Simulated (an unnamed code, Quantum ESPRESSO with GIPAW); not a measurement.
**7Li and 31P NMR of LiPF6, calculated**

The task is to compute the NMR parameters of LiPF6 site by site.

**The experiment to be reproduced.** 7Li isotropic shift -3 ppm, in “Toward an Understanding of SEI Formation and Lithium Plating on Copper in Anode-Free Batteries” (2021; PMC8392351), quoting earlier work. Shifts are on the scales named with the reference lines below.

Method: DFT, PBEsol, plane-wave PAW (pslibrary 1.0.0 recipes), scalar-relativistic, GIPAW; a patched development version of the program, in Quantum ESPRESSO with GIPAW 8.0dev (patched build).

## 1. Starting point

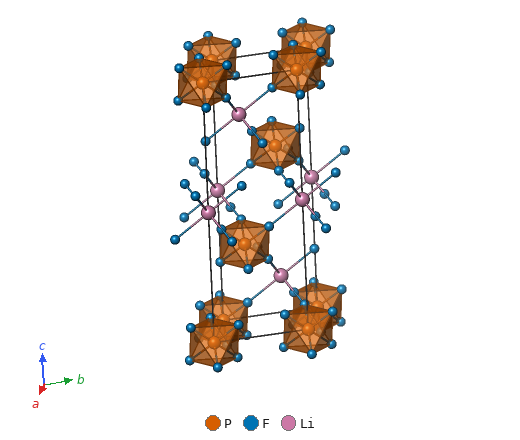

The cell as given, slightly off an axis (phosphorus orange, fluorine blue, lithium pink). This picture shows the conventional cell, with its axes. Some periodic images of atoms are drawn too.

The cell is a computed entry of the Materials Project.

This structure had its atoms and cell relaxed beforehand (DFT, PBEsol, plane-wave PAW, default files (PAW set soft_2), scalar-relativistic, the unnamed code), starting from the database entry, since shieldings follow bond lengths closely.

## 2. The SCF step

GIPAW is a response on top of the ground state, so the wavefunctions come first. Their errors pass straight into the induced current, hence the tight threshold. No empty states are asked for: the response is solved without them. The mesh has a spacing of 0.39 Å⁻¹ at most. The PAW files were made with ld1.x from the pslibrary 1.0.0 recipes, with GIPAW reconstruction switched on (the recipe of F slightly mended, as the packaged one fails to give a sound file).

Input file scf.in:

```
&control
  calculation = 'scf'
  prefix = 'x'
  outdir = './tmp/'
  pseudo_dir = './'
/
&system
  ibrav = 0
  nat = 8
  ntyp = 3
  ecutwfc = 55
  ecutrho = 330
  nbnd = 25
/
&electrons
  conv_thr = 1.0d-10
  mixing_beta = 0.7
  electron_maxstep = 100
/
ATOMIC_SPECIES
  P 30.974 P.pbesol-n-kjpaw_psl.1.0.0-gipaw.UPF
  F 18.998 F.pbesol-n-kjpaw_psl.1.0.0-gipaw.UPF
  Li 6.940 Li.pbesol-sl-kjpaw_psl.1.0.0-gipaw.UPF
CELL_PARAMETERS angstrom
  2.48077044 1.43227348 4.23553842
  -2.48077044 1.43227348 4.23553842
  0.00000000 -2.86454696 4.23553842
ATOMIC_POSITIONS crystal
  P 0.00000000 0.00000000 -0.00000000
  F 0.30745203 0.13103196 0.78256056
  F 0.78256056 0.30745203 0.13103196
  F 0.13103196 0.78256056 0.30745203
  F 0.21743944 0.69254797 0.86896804
  F 0.86896804 0.21743944 0.69254797
  F 0.69254797 0.86896804 0.21743944
  Li 0.50000000 0.50000000 0.50000000
K_POINTS automatic
  4 4 4 0 0 0
```

Command:

```bash
mpirun -np 4 pw.x -nk 4 -in scf.in > scf.out
```

Output:

```text
using ibrav=0 with symmetry is DISCOURAGED, use correct ibrav instead

     bravais-lattice index     =            0
     lattice parameter (alat)  =       9.6627  a.u.
     unit-cell volume          =     609.3531 (a.u.)^3
     number of atoms/cell      =            8
     number of atomic types    =            3
     number of electrons       =        50.00
     number of Kohn-Sham states=           25
     kinetic-energy cutoff     =      55.0000  Ry
     charge density cutoff     =     330.0000  Ry
     scf convergence threshold =      1.0E-10
     mixing beta               =       0.7000
     number of iterations used =            8  plain     mixing
     Exchange-correlation= SLA-PW-PSX-PSC
                           (   1   4  10   8   0   0   0)
[...]
P                 5.00    30.97400     P ( 1.00)
     F                 7.00    18.99800     F ( 1.00)
     Li                3.00     6.94000     Li( 1.00)

      6 Sym. Ops., with inversion, found
[...]
number of k points=    14
[...]
Dense  grid:    61481 G-vectors     FFT dimensions: (  60,  60,  60)

     Smooth grid:    33589 G-vectors     FFT dimensions: (  45,  45,  45)

     Check: negative core charge=   -0.000003

     Initial potential from superposition of free atoms

     starting charge      49.9950, renormalised to      50.0000
     Starting wfcs are   33 randomized atomic wfcs

     Self-consistent Calculation

     iteration #  1     ecut=    55.00 Ry     beta= 0.70
     Davidson diagonalization with overlap
     ethr =  1.00E-02,  avg # of iterations =  2.0

     total energy              =    -422.15796259 Ry
     estimated scf accuracy    <       0.82352942 Ry

     iteration #  2     ecut=    55.00 Ry     beta= 0.70
     Davidson diagonalization with overlap
     ethr =  1.65E-03,  avg # of iterations =  4.0

     total energy              =    -422.44261820 Ry
     estimated scf accuracy    <       0.59765556 Ry

     iteration #  3     ecut=    55.00 Ry     beta= 0.70
     Davidson diagonalization with overlap
     ethr =  1.20E-03,  avg # of iterations =  2.1

     total energy              =    -422.53912783 Ry
     estimated scf accuracy    <       0.01061830 Ry

[...]
total energy              =    -422.54997767 Ry
[...]
iteration # 11     ecut=    55.00 Ry     beta= 0.70
     Davidson diagonalization with overlap
     ethr =  6.19E-12,  avg # of iterations =  5.0

     total energy              =    -422.54997767 Ry
     estimated scf accuracy    <          3.6E-10 Ry

     iteration # 12     ecut=    55.00 Ry     beta= 0.70
     Davidson diagonalization with overlap
     ethr =  7.20E-13,  avg # of iterations =  3.0

     End of self-consistent calculation
     [one-electron energies left out]

!    total energy              =    -422.54997767 Ry
     total all-electron energy =     -1893.818688 Ry
     estimated scf accuracy    <          5.9E-11 Ry

     The total energy is the sum of the following terms:
     one-electron contribution =    -183.39147323 Ry
     hartree contribution      =     118.20090613 Ry
     xc contribution           =     -65.06060885 Ry
     ewald contribution        =    -187.32595117 Ry
     one-center paw contrib.   =    -104.97285055 Ry

     convergence has been achieved in  12 iterations
[...]
JOB DONE.
```

It converged in 12 cycles to an estimated accuracy of 6e-11 Ry, on 14 irreducible k-points.

## 3. GIPAW: job nmr

A uniform field breaks periodicity, so gipaw.x applies it as a wave of small q and takes the limit. It solves for the first-order states, builds the induced current and gets the field at each nucleus by Biot–Savart; the PAW spheres add what the smooth waves miss near the nuclei. pawproj makes the reconstruction use the PAW data sets' own projectors.

Input file nmr.in:

```
&inputgipaw
  job = 'nmr'
  prefix = 'x'
  tmp_dir = './tmp/'
  restart_mode = 'from_scratch'
  verbosity = 'low'
  q_gipaw = 0.01
  spline_ps = .true.
  conv_threshold = 1.0d-14
  use_nmr_macroscopic_shape = .false.
  pawproj(1) = .true.
  pawproj(2) = .true.
  pawproj(3) = .true.
/
```

Command:

```bash
mpirun -np 4 gipaw.x -in nmr.in > nmr.out
```

Output:

```text
[banner, memory and clock lines left out]
[a note of our patched build left out]

     Parallelizing q-star over 1 images

     IMPORTANT: XC functional enforced from input :
     Exchange-correlation= PBESOL
                           (   1   4  10   8   0   0   0)
     Any further DFT definition will be discarded
     Please, verify this is what you really want

     Check: negative core charge=   -0.000003
[...]
WARNING: some symmetry operations do not permute x, y and z, so the susceptibility and the shape term are
     wrong: all shieldings move alike (in wurtzite BN nosym gave 13 and 6 ppm more at 3 and 6 points an axis).
     Run pw.x with nosym, and raise the mesh until the susceptibility stays

     alpha_pv=     81.3896 eV

     spline_ps is .false., expect some extrapolation errors

     q-space interpolation up to    66.00 Rydberg

     GIPAW job: nmr
     NMR macroscopic correction: no
[...]
Computing the magnetic susceptibility     isolve=0    ethr=  0.1000E-13
     Starting from scratch
     k-point #    1 of    14      pool #  1
[...]
End of magnetic susceptibility calculation

     f-sum rule (1st term):
           -41.0192         -0.0001         -0.0000
             0.0001        -41.0192          0.0000
            -0.0000          0.0000        -41.0188

     f-sum rule (2nd term):
            -2.2561          0.0001         -0.0000
            -0.0001         -2.2561         -0.0000
             0.0000         -0.0000         -2.2564

     f-sum rule (should be   -43.2597):
           -43.2753          0.0000         -0.0000
            -0.0000        -43.2753          0.0000
            -0.0000          0.0000        -43.2752

[... susceptibilities left out ...]
     Contributions to the NMR chemical shifts: -------------------------------

     Macroscopic shape contribution in ppm:                    0.00
             0.0000          0.0000          0.0000
             0.0000          0.0000          0.0000
             0.0000          0.0000          0.0000

     Core contribution in ppm:

     Atom  1  P   pos: (  0.000000  0.000000  0.000000)  core sigma:         907.87
     Atom  2  F   pos: (  0.085593 -0.315582  1.011445)  core sigma:         305.83
     Atom  3  F   pos: (  0.230506  0.231916  1.011445)  core sigma:         305.83
     Atom  4  F   pos: ( -0.316098  0.083666  1.011445)  core sigma:         305.83
     Atom  5  F   pos: ( -0.230506 -0.231916  1.473587)  core sigma:         305.83
     Atom  6  F   pos: (  0.316098 -0.083666  1.473587)  core sigma:         305.83
     Atom  7  F   pos: ( -0.085593  0.315582  1.473587)  core sigma:         305.83
     Atom  8  Li  pos: (  0.000000  0.000000  1.242516)  core sigma:           0.00

     Bare contribution in ppm:

     Atom  1  P   pos: (  0.000000  0.000000  0.000000)  bare sigma:         -35.94
[...]
Atom  2  F   pos: (  0.085593 -0.315582  1.011445)  bare sigma:          76.18
[...]
Atom  3  F   pos: (  0.230506  0.231916  1.011445)  bare sigma:          76.18
[...]
Atom  4  F   pos: ( -0.316098  0.083666  1.011445)  bare sigma:          76.18
[...]
Atom  5  F   pos: ( -0.230506 -0.231916  1.473587)  bare sigma:          76.18
[...]
Atom  6  F   pos: (  0.316098 -0.083666  1.473587)  bare sigma:          76.18
[...]
Atom  7  F   pos: ( -0.085593  0.315582  1.473587)  bare sigma:          76.18
[...]
Atom  8  Li  pos: (  0.000000  0.000000  1.242516)  bare sigma:          13.21
[...]
Diamagnetic contribution in ppm:

     Atom  1  P   pos: (  0.000000  0.000000  0.000000)  dia sigma:          -1.91
[...]
Atom  2  F   pos: (  0.085593 -0.315582  1.011445)  dia sigma:          43.29
[...]
Atom  3  F   pos: (  0.230506  0.231916  1.011445)  dia sigma:          43.29
[...]
Atom  4  F   pos: ( -0.316098  0.083666  1.011445)  dia sigma:          43.29
[...]
Atom  5  F   pos: ( -0.230506 -0.231916  1.473587)  dia sigma:          43.29
[...]
Atom  6  F   pos: (  0.316098 -0.083666  1.473587)  dia sigma:          43.29
[...]
Atom  7  F   pos: ( -0.085593  0.315582  1.473587)  dia sigma:          43.29
[...]
Atom  8  Li  pos: (  0.000000  0.000000  1.242516)  dia sigma:          71.10
[...]
Paramagnetic contribution in ppm:

     Atom  1  P   pos: (  0.000000  0.000000  0.000000)  para sigma:        -488.17
[...]
Atom  2  F   pos: (  0.085593 -0.315582  1.011445)  para sigma:          99.16
[...]
Atom  3  F   pos: (  0.230506  0.231916  1.011445)  para sigma:          99.16
[...]
Atom  4  F   pos: ( -0.316098  0.083666  1.011445)  para sigma:          99.16
[...]
Atom  5  F   pos: ( -0.230506 -0.231916  1.473587)  para sigma:          99.16
[...]
Atom  6  F   pos: (  0.316098 -0.083666  1.473587)  para sigma:          99.16
[...]
Atom  7  F   pos: ( -0.085593  0.315582  1.473587)  para sigma:          99.16
[...]
Atom  8  Li  pos: (  0.000000  0.000000  1.242516)  para sigma:          -0.92
[...]
Paramagnetic US occ-occ contribution in ppm:

     Atom  1  P   pos: (  0.000000  0.000000  0.000000)  para_oo sigma:          -3.19
[...]
Atom  2  F   pos: (  0.085593 -0.315582  1.011445)  para_oo sigma:          -3.78
[...]
Atom  3  F   pos: (  0.230506  0.231916  1.011445)  para_oo sigma:          -3.78
[...]
Atom  4  F   pos: ( -0.316098  0.083666  1.011445)  para_oo sigma:          -3.78
[...]
Atom  5  F   pos: ( -0.230506 -0.231916  1.473587)  para_oo sigma:          -3.78
[...]
Atom  6  F   pos: (  0.316098 -0.083666  1.473587)  para_oo sigma:          -3.78
[...]
Atom  7  F   pos: ( -0.085593  0.315582  1.473587)  para_oo sigma:          -3.78
[...]
Atom  8  Li  pos: (  0.000000  0.000000  1.242516)  para_oo sigma:          -0.01
[...]
Paramagnetic US L_R Q_R contribution in ppm:

     Atom  1  P   pos: (  0.000000  0.000000  0.000000)  para_lq sigma:          10.60
[...]
Atom  2  F   pos: (  0.085593 -0.315582  1.011445)  para_lq sigma:        -310.83
[...]
Atom  3  F   pos: (  0.230506  0.231916  1.011445)  para_lq sigma:        -310.83
[...]
Atom  4  F   pos: ( -0.316098  0.083666  1.011445)  para_lq sigma:        -310.83
[...]
Atom  5  F   pos: ( -0.230506 -0.231916  1.473587)  para_lq sigma:        -310.83
[...]
Atom  6  F   pos: (  0.316098 -0.083666  1.473587)  para_lq sigma:        -310.83
[...]
Atom  7  F   pos: ( -0.085593  0.315582  1.473587)  para_lq sigma:        -310.83
[...]
Atom  8  Li  pos: (  0.000000  0.000000  1.242516)  para_lq sigma:          -0.12
[...]
Total NMR chemical shifts in ppm: ---------------------------------------
     (adopting the Simpson convention for anisotropy and asymmetry)-----------

     Atom  1  P   pos: (  0.000000  0.000000  0.000000)  Total sigma:         389.24
           389.2477         -2.2768          0.0000
             2.2768        389.2477          0.0000
             0.0000          0.0000        389.2369

     P       1    anisotropy:     -0.01    eta:    0.0000
[...]
Atom  2  F   pos: (  0.085593 -0.315582  1.011445)  Total sigma:         209.85
           157.5852         42.4732         32.2704
            42.3228        261.9523         88.8097
            30.9748         88.8645        210.0095

     F       2    anisotropy:    200.59    eta:    0.0068
[...]
Atom  3  F   pos: (  0.230506  0.231916  1.011445)  Total sigma:         209.85
[... its tensor is left out ...]
     Atom  4  F   pos: ( -0.316098  0.083666  1.011445)  Total sigma:         209.85
[... its tensor is left out ...]
     Atom  5  F   pos: ( -0.230506 -0.231916  1.473587)  Total sigma:         209.85
[... its tensor is left out ...]
     Atom  6  F   pos: (  0.316098 -0.083666  1.473587)  Total sigma:         209.85
[... its tensor is left out ...]
     Atom  7  F   pos: ( -0.085593  0.315582  1.473587)  Total sigma:         209.85
[... its tensor is left out ...]
     Atom  8  Li  pos: (  0.000000  0.000000  1.242516)  Total sigma:          83.26
            83.0844          0.3799         -0.0000
            -0.3799         83.0844          0.0000
            -0.0000          0.0000         83.6227

     Li      8    anisotropy:      0.54    eta:    0.0000
[...]
```

The f-sum rule is met to 0.016 of 43.3 (0.04 %). Converged shieldings require that this miss be small, but a small miss does not prove them. gipaw.x warns that with these symmetry operations the susceptibility and the shape term are unreliable; the other terms are not touched.

From the symmetric part of each tensor, with principal values σ11 ≤ σ22 ≤ σ33: σ_iso is their mean, the span is σ33 − σ11 and the skew 3(σ_iso − σ22)/span. (gipaw.x prints an anisotropy in another convention.)

```tsv
site	atom no.	atoms in cell	σ_iso (ppm)	span (ppm)	skew
P	1	1	389.2	0.0	-
F	2	6	209.8	201.0	0.99
Li	8	1	83.26	0.54	1.00
```

The macroscopic shape term is switched off. For a spherical sample the valence susceptibility of this run would add about 7 ppm to every site, a rough estimate, since the susceptibility converges slowly and lacks part of the PAW terms, above all in hexagonal and trigonal cells. Differences within the crystal don't depend on it, but shieldings of different compounds can't be compared to better than a few ppm without it.

An axis of order three or more runs through P and Li, so two principal values coincide and the skew is ±1. In this run the largest span is that of F (site symmetry 1), with principal values 142.5, 143.4 and 343.6 ppm. On F the most shielded direction lies along its short bond to P: a field along the bond can't mix the bonding orbital with those across it, so the paramagnetic term is smallest there.

How the isotropic values are made up (ppm). The core part is that of the free atom's core; bare is the current of the smooth valence states; the last two are what the PAW spheres add to the diamagnetic and the paramagnetic current:

```tsv
site	core	bare	reconstruction, dia	reconstruction, para
P	907.9	-35.9	-1.9	-480.8
F	305.8	76.2	43.3	-215.5
Li	0.0	13.2	71.1	-1.1
```

## 4. Quadrupolar couplings

7Li has a quadrupole moment, which couples to the field gradient and broadens the lines. The gradient is a property of the ground-state density and needs no response; it is taken from a second code that counts the whole PAW charge. C_Q = eQV_zz/h, with Q = -0.0401 barn for 7Li.

This step: DFT, PBEsol, plane-wave PAW, default files (PAW set soft_2), scalar-relativistic, field gradients (unnamed code), on the same atoms.

Input file input.yaml:

```yaml
crystal:
  lattice:
    - [2.480770435, 1.4322734784, 4.2355384191]
    - [-2.480770435, 1.4322734784, 4.2355384191]
    - [0.0, -2.8645469568, 4.2355384191]
  atoms:
    - { symbol: P, position: [0.0, 0.0, 0.0] }
    - { symbol: F, position: [0.3074520263, 0.1310319559, 0.7825605551] }
    - { symbol: F, position: [0.7825605551, 0.3074520263, 0.1310319559] }
    - { symbol: F, position: [0.1310319559, 0.7825605551, 0.3074520263] }
    - { symbol: F, position: [0.2174394449, 0.6925479737, 0.8689680441] }
    - { symbol: F, position: [0.8689680441, 0.2174394449, 0.6925479737] }
    - { symbol: F, position: [0.6925479737, 0.8689680441, 0.2174394449] }
    - { symbol: Li, position: [0.5, 0.5, 0.5] }
kpoints:
  mp_grid: { grid: [4, 4, 4] }
scf:
  occupations: { method: fixed }
hamiltonian:
  xc: pbesol
output:
  forces: false
  stress: false
  efg: { quadrupole_moments_barn: { Li: -0.0401 } }
```

Command:

```bash
dft run input.yaml --threads 4 --pin off --max-ram 8192MiB --backend cpu --events-out ev --progress --plain --runs-dir out
```

Output:

```text
[... set-up, SCF cycles and energies left out ...]
--- PAW observables at the nuclei: V_zz in 10²¹ V/m², potentials from the cell's mean, atoms counted from 1 ---
  atom   1  P  V_zz =    -0.053053   η = 0.0000   by run symmetry: allowed
  atom   2  F  V_zz =   +19.745166   η = 0.0366   by run symmetry: allowed
  atom   3  F  V_zz =   +19.745166   η = 0.0366   by run symmetry: allowed
  atom   4  F  V_zz =   +19.745166   η = 0.0366   by run symmetry: allowed
  atom   5  F  V_zz =   +19.745166   η = 0.0366   by run symmetry: allowed
  atom   6  F  V_zz =   +19.745166   η = 0.0366   by run symmetry: allowed
  atom   7  F  V_zz =   +19.745166   η = 0.0366   by run symmetry: allowed
  atom   8  Li V_zz =    -0.014284   η = 0.0000   by run symmetry: allowed   C_q = +0.0138 MHz
[the lines on potentials at the nuclei are left out]
```

Elapsed: 1.3 s, on 4 threads; peak memory 0.37 GiB.

gipaw.x (job efg) gives them too; on PAW files it lacks the augmentation charge of neighbouring atoms. V_zz in 10²¹ V/m²:

```tsv
site	unnamed code	gipaw.x	η_Q, first	η_Q, second
P	-0.053	-0.044	0.00	0.00
F	19.745	20.292	0.04	0.04
Li	-0.014	-0.009	0.00	0.00
```

Among gradients over 0.05 the ratio is farthest from one on P, by 17 %; the first column is used below.

(Part 1 of 2 ends here.)

[Banner, clock, file and message-heading lines were taken out of the pw.x and gipaw.x logs.]

[Logs are printed without paths, hosts, clocks, repeated set-up lines and the standing remarks that a program may print on its own settings, such as how far it seeks lower states.]

[Hosts, paths, dates, database ids (printed as entryN), source tags and the programs' standing remarks are cut or masked in the printed files.]

[Where no reference line passes its bar on scatter, no shift is given, so a measured shift of this compound may stand uncompared.]
